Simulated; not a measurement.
# Which axis? Three views of Li₆ZnO₄

Li₆ZnO₄ in the tetragonal space group P4₂/nmc, a = 6.487 Å and c = 4.628 Å. This is the relaxed structure, by PBEsol.

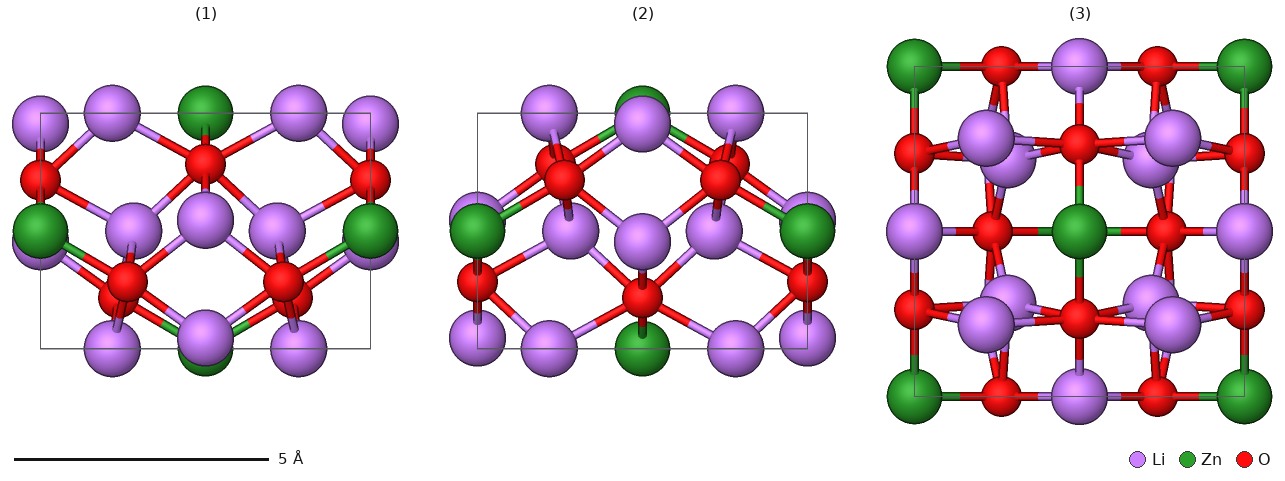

## Exercises

1. Which panel looks down c?

## Answers

1. Panel (3). Down c the outline of a tetragonal cell is a square, 6.49 Å on a side. The other two show rectangles of 6.49 by 4.63 Å.

Atoms that lie behind one another merge in such a view: the 38 balls drawn show at 23 places down a, 23 places down b and 29 places down c.

The structure is taken as given: this run doesn't tell whether it is the form that the compound takes at room conditions.

Run time: 1.9 min on 1 thread of Arm Neoverse V2, shared host (cell relaxation, PBEsol, Li6ZnO4, 22 atoms, k-mesh 4×4×6, cutoff 420 eV).
